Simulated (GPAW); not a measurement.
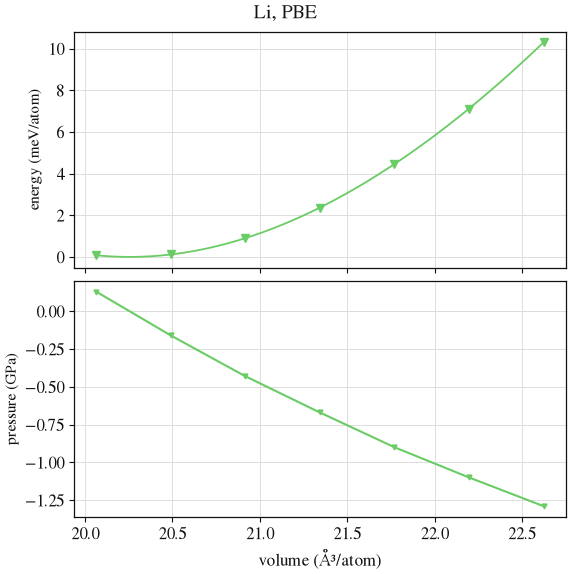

Plotted: energy and pressure against volume for Li, space group P6_3/mmc (No. 194).

Starting cell:
```
CELL_PARAMETERS angstrom
3.11100 0.00000 0.00000
-1.55550 2.69421 0.00000
0.00000 0.00000 5.09300
ATOMIC_POSITIONS crystal
Li 0.66667 0.33333 0.75000
Li 0.33333 0.66667 0.25000
```

Method: PAW DFT in plane waves, on a grid or in atomic orbitals, no spin polarisation; energies at scaled volumes of the given cell, shape and fractions fixed, counted from the fit's minimum, third-order Birch-Murnaghan fit (GPAW 26.7.0). Level: PBE.

- k mesh: 10×10×5
- occupations: Fermi–Dirac
- smearing width: 0.05 eV
- potentials: GPAW PAW data sets (gpaw data 1.2.1)
- wave cutoff: 800 eV
- program settings: basis pw

Question: Give the fitted equation-of-state parameters.

Answer: A third-order Birch–Murnaghan fit gives V0 = 20.26 Å³/atom, B0 = 14 GPa and B′ = 3.3.

Question: How does the pressure vary with volume?

Answer: It falls from 0.13 GPa at volume 20.06 Å³/atom to −1.29 GPa at 22.62 Å³/atom, and changes sign near 20.25 Å³/atom.

Keep in mind: shape and atomic fractions are frozen while scaling, which makes layered, chain and framework solids too stiff.

The computed values:

```json
{"volume (Å³/atom)": "20.06", "energy (meV/atom)": "0.08", "pressure (GPa)": "0.13"}
{"volume (Å³/atom)": "20.49", "energy (meV/atom)": "0.12", "pressure (GPa)": "-0.16"}
{"volume (Å³/atom)": "20.92", "energy (meV/atom)": "0.90", "pressure (GPa)": "-0.43"}
{"volume (Å³/atom)": "21.34", "energy (meV/atom)": "2.37", "pressure (GPa)": "-0.67"}
{"volume (Å³/atom)": "21.77", "energy (meV/atom)": "4.46", "pressure (GPa)": "-0.90"}
{"volume (Å³/atom)": "22.20", "energy (meV/atom)": "7.12", "pressure (GPa)": "-1.10"}
{"volume (Å³/atom)": "22.62", "energy (meV/atom)": "10.30", "pressure (GPa)": "-1.29"}
```

Timing: the PBE equation of state behind this (2 atoms in its input) took 76 s on one thread of Arm Neoverse V2. The host was shared, so the time is rough.
